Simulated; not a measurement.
# SrVO3 (Pm-3m): heat capacity C_V against temperature, fitted and tested on a withheld row

System: SrVO3 (Pm-3m), 1 Sr, 1 V and 3 O in the cell. Cell as run: a = 3.810, b = 3.810, c = 3.810 Å, angles 90.0, 90.0, 90.0°, 5 atoms. From the study “SrVO3 (Pm-3m): phonons and vibrational spectra”.

Method: DFT PBEsol, scalar-relativistic, plane waves, PAW; PAW set soft_1. Settings shared by all rows: cutoff 420 eV, 12×12×12 k-mesh, 4×4×4 q-mesh, Gaussian occupations, smearing width 0.15 eV, PAW set soft 1. Some magnetic starts kept moments in single points, but the one carried on lost them, and the others were not relaxed, so the runs shown are non-magnetic; if the real compound is magnetic, its cell and modes can differ much. The phonon runs are without spin polarisation, although the cell has an odd electron count. These are harmonic frequencies at zero temperature: anharmonic shifts, linewidths and thermal expansion are left out.

Harmonic thermodynamic functions per atom, from the density of states. Interpolated from a 4×4×4 q mesh.

Results; the value marked ? is withheld:

```
temperature (K)  heat capacity C_V (J/mol-atom/K)
              0                              0.00
             50                              2.62
            100                              7.79
            200                             15.53
            300                             19.56
            400                             21.57
            500                             22.67
            600                             23.32
            700                             23.72
            800                                 ?
            900                             24.19
           1000                             24.33
```

Fit the rows given and predict the heat capacity C_V at temperature = 800 K.

**Law.** At high temperature the harmonic heat capacity approaches 3R as C_V = 3R (1 − Θ²/20T² + b/T⁴), a parabola in 1/T², with Θ the second-moment Debye temperature. Only rows above 0.85 × 3R are used. In symbols, C_V = c0 + c1 w + c2 w², w = 10⁴/T², with heat capacity C_V in J/mol-atom/K.

**Fit.** Least squares on 6 rows gives c0 = 24.9303, c1 = -61.5206 and c2 = 124.246.

```
temperature (K)         w  computed     fit  computed − fit
            400    0.0625     21.57  21.571          -0.001
            500      0.04     22.67  22.668           0.002
            600  0.027778     23.32  23.317           0.003
            700  0.020408     23.72  23.727          -0.007
            900  0.012346     24.19  24.190           0.000
           1000      0.01     24.33  24.328           0.002
```

The intercept, 24.93, stands against 3R = 24.94 J/(mol K). From the linear term, Θ = √(−20 × 10⁴ c1 / c0) = 703 K.

**Prediction.** At temperature = 800 K, w = 0.015625, so the law predicts 23.999 J/mol-atom/K. The computed value is 24.00 J/mol-atom/K, within one unit of its last digit of the prediction. The row lies between fitted rows, so this is an interpolation. The miss is of the size of the rounding of the printed values.

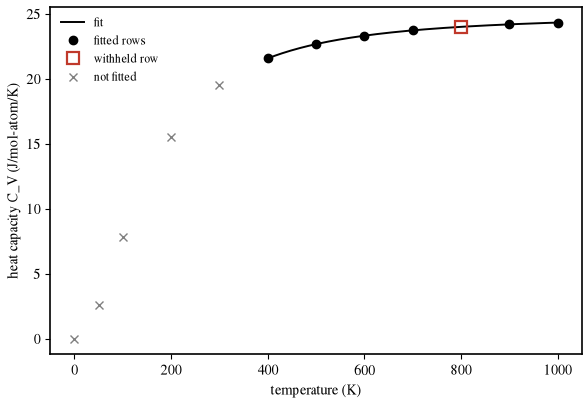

The rows, the fitted law and the withheld row.

Measured cost: 26 min on 4 threads of Arm Neoverse V2, shared host (DFPT phonons, PBEsol, SrVO3, 5 atoms, k-mesh 12×12×12, cutoff 420 eV, q-mesh 4×4×4).

[Logs are printed without paths, hosts, clocks, repeated set-up lines and the standing remarks that a program may print on its own settings, such as how far it seeks lower states.]

[Hosts, paths, dates, database ids (printed as entryN), source tags and the programs' standing remarks are cut or masked in the printed files.]
